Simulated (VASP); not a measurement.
# BaTiO₃: density of states

BaTiO₃ (space group P4mm, No. 99), with a = 3.987 Å and c = 4.119 Å. Computed with r²SCAN in VASP (7 × 7 × 7 k-points). The cell was relaxed with r²SCAN. Zero is the top of the valence band.

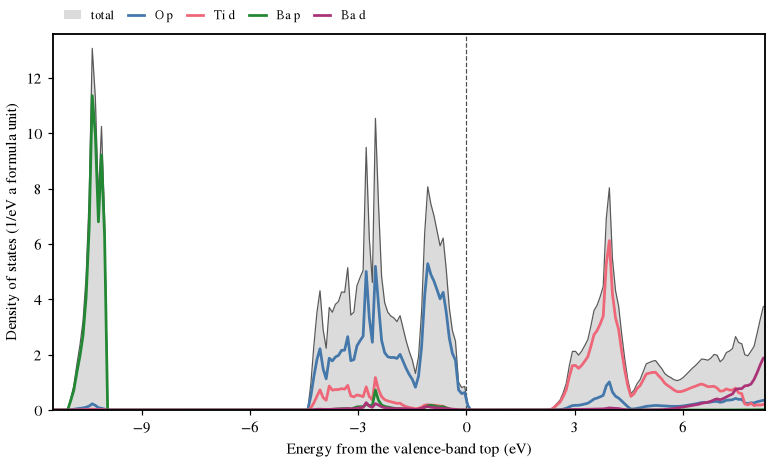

## Exercises

1. How wide is the gap?
2. Which orbitals make up the uppermost eV of the valence band?
3. What makes up the first eV above the gap?

## Answers

1. 2.29 eV on this mesh, 2.18 eV along a band path.
2. Mostly O p (about 70 %).
3. Mostly Ti d (about 75 %).

r²SCAN as a rule gives too small a gap, so the measured one is probably larger. Shares are parts of the total, and like the curves by orbital they count only what lies inside spheres round the atoms. BaTiO₃ is reported in other crystal structures too.

Run time: 59 s on 4 MPI ranks of Intel Xeon Platinum 8488C (Sapphire Rapids), shared host (VASP, SCF and DOS, r2SCAN, BaTiO3, 5 atoms, k-mesh 7×7×7, cutoff 520 eV).
